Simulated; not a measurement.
# Run report: HF, geometry relaxation

- system: HF
- method: RKS PBE0-D4/def2-TZVP

Figures and captions count atoms from 1; the log counts them from 0 in places.

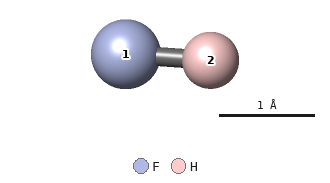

The starting structure (ball-and-stick view, seen at a tilt; atoms are numbered from 1 in the order of the input). Bond lengths as drawn: F–H 0.93 Å.

### The input
```yaml
crystal:
  periodic: [false, false, false]
  atoms:
    - {symbol: F, position_ang: [-0.381899, -0.188933, -2.598017]}
    - {symbol: H, position_ang: [-0.440105, 0.303087, -1.816507]}
basis:
  gaussian: {orbitals: def2-TZVP}
hamiltonian: {xc: pbe0, dispersion: d4}
relax: {f_tol: 0.005, max_steps: 200}
```

Launch command:
```bash
dft run in.yaml --threads 2 --pin off --events-out ev --progress --plain --max-ram 5222MiB
```

### The program's output
```
Functional definition: PBE0
  name "PBE0"
  cite "Adamo & Barone, J. Chem. Phys. 110, 6158 (1999) doi:10.1063/1.478522"
  cite "Perdew, Burke & Ernzerhof, Phys. Rev. Lett. 77, 3865 (1996) doi:10.1103/PhysRevLett.77.3865"
  parent pbe
  parameter a = 0.25
  parameter kappa = 0.804
  parameter beta = 0.06672455060314922
  exchange = (1 - a)*pbe_x(kappa = kappa, mu = beta*pi^2/3) + a*exact_x
  correlation = pbe_c(beta = beta)
200 factors; their error is unknown
mean field evaluation 1: about -2730.4213 eV, gradient 3.2e1 eV
mean field evaluation 2: about -2729.1483 eV, gradient 4.5e1 eV
mean field evaluation 4: about -2731.7882 eV, gradient 1.2e-1 eV
mean field evaluation 8: about -2731.8009 eV, gradient 1.2e-2 eV
mean field -2731.80086482 eV, -100.3918301011 hartree, gradient 6.9e-6 eV, S^2 0.000000; 0 other end points of the search recorded, 0 dependent functions left out
the calculation of the forces begins
reference -2731.80087334 eV, -100.3918304140 hartree; 5, 5 occupied and 32, 32 virtual orbitals, 200 factors
relax step   1: F+E_penalty+E_count = -2731.80237984 eV  Δ(F+E_penalty+E_count) = +0.000e0 eV  max|allowed force component| = 2.653e-1 eV/Å  Δτ_max = 0.0000 Å  (21 SCF iters, accepted)
these checks for a lower state are left out or cut short: starts, cluster_reference, orbital_swaps, neighbouring_geometries, increment
200 factors; their error is unknown
mean field evaluation 16: about -2731.7890 eV, gradient 2.2e-4 eV
mean field -2731.80166527 eV, -100.3918595170 hartree, gradient 2.5e-5 eV, S^2 0.000000; 0 other end points of the search recorded, 0 dependent functions left out
the calculation of the forces begins
reference -2731.80167372 eV, -100.3918598276 hartree; 5, 5 occupied and 32, 32 virtual orbitals, 200 factors
relax step   2: F+E_penalty+E_count = -2731.80317891 eV  Δ(F+E_penalty+E_count) = -7.991e-4 eV  max|allowed force component| = 5.440e-2 eV/Å  Δτ_max = 0.0021 Å  (25 SCF iters, accepted)
these checks for a lower state are left out or cut short: starts, cluster_reference, orbital_swaps, neighbouring_geometries, increment
200 factors; their error is unknown
mean field -2731.80169997 eV, -100.3918607920 hartree, gradient 2.5e-5 eV, S^2 0.000000; 0 other end points of the search recorded, 0 dependent functions left out
the calculation of the forces begins
reference -2731.80170840 eV, -100.3918611021 hartree; 5, 5 occupied and 32, 32 virtual orbitals, 200 factors
relax step   3: F+E_penalty+E_count = -2731.80321325 eV  Δ(F+E_penalty+E_count) = -3.434e-5 eV  max|allowed force component| = 7.458e-4 eV/Å  Δτ_max = 0.0005 Å  (25 SCF iters, accepted)
200 factors; their error is unknown
mean field evaluation 32: about -2731.7890 eV, gradient 2.0e-5 eV
```

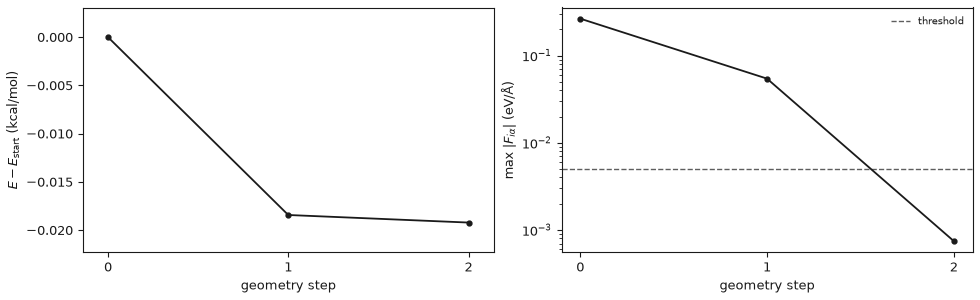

Progress of the relaxation, step by step (the first geometry is step 0 here and step 1 in the log). The energy falls by 0.02 kcal/mol in 2 geometry steps. The largest force component goes from 0.27 to 0.00075 eV/Å. The atoms keep their places after the best rigid fit (all moves are under 0.005 Å). Distances before and after: F1–H2 0.925 → 0.920 Å. (Atoms are counted from 1 in the order of the input.)

```
mean field -2731.80169997 eV, -100.3918607920 hartree, gradient 2.5e-5 eV, S^2 0.000000; 1 other end points of the search recorded, 0 dependent functions left out
the calculation of the forces begins
reference -2731.80170840 eV, -100.3918611021 hartree; 5, 5 occupied and 32, 32 virtual orbitals, 200 factors
Total energy: -2731.80322169 eV, -100.3919167144 hartree
Atom 0 at    -0.382065    -0.187527    -2.595784 Å, force     0.000056    -0.000470    -0.000746 eV/Å
Atom 1 at    -0.439939     0.301681    -1.818740 Å, force    -0.000056     0.000470     0.000746 eV/Å
Dipole moment:    -0.025213     0.213126     0.338523 e Å
```

### Trajectory as extended XYZ (Å, eV, eV/Å), 3 frames, from step=1 to step=3
```
2
Properties=species:S:1:pos:R:3:forces:R:3 step=1 energy=-2731.80238
F    -0.3819   -0.1889   -2.5980   -0.0198   0.1670   0.2653
H    -0.4401    0.3031   -1.8165    0.0198  -0.1670  -0.2653
2
Properties=species:S:1:pos:R:3:forces:R:3 step=2 energy=-2731.80318
F    -0.3820   -0.1878   -2.5962   -0.0041   0.0342   0.0544
H    -0.4400    0.3020   -1.8183    0.0041  -0.0342  -0.0544
2
Properties=species:S:1:pos:R:3:forces:R:3 step=3 energy=-2731.80321
F    -0.3821   -0.1875   -2.5958    0.0001  -0.0005  -0.0007
H    -0.4399    0.3017   -1.8187   -0.0001   0.0005   0.0007
```

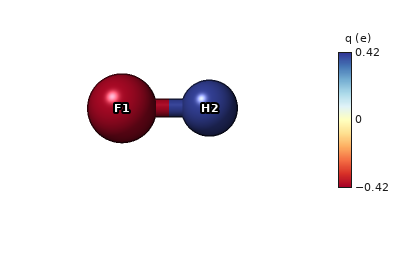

Mulliken charges, as the colour of each atom (ball-and-stick view, seen on its broad side; atoms are numbered from 1 in the order of the input). By element: F −0.40 and H +0.40 e.

### Key numbers

```json
{"quantity": "outcome", "value": "converged"}
{"quantity": "total energy", "value": "−2731.8032 eV"}
{"quantity": "mean-field energy", "value": "−2731.8017 eV"}
{"quantity": "dispersion energy", "value": "−0.0015 eV"}
{"quantity": "SCF solution under orbital rotations", "value": "stable"}
{"quantity": "largest force (length of the vector) at the end", "value": "0.001 eV/Å"}
{"quantity": "dipole moment", "value": "1.93 D"}
{"quantity": "hardware", "value": "2 threads of Arm Neoverse N1, 23 GiB of memory available, shared host"}
{"quantity": "wall time", "value": "1 s (CPU time 1.6 s)"}
{"quantity": "peak memory", "value": "0.37 GiB"}
```
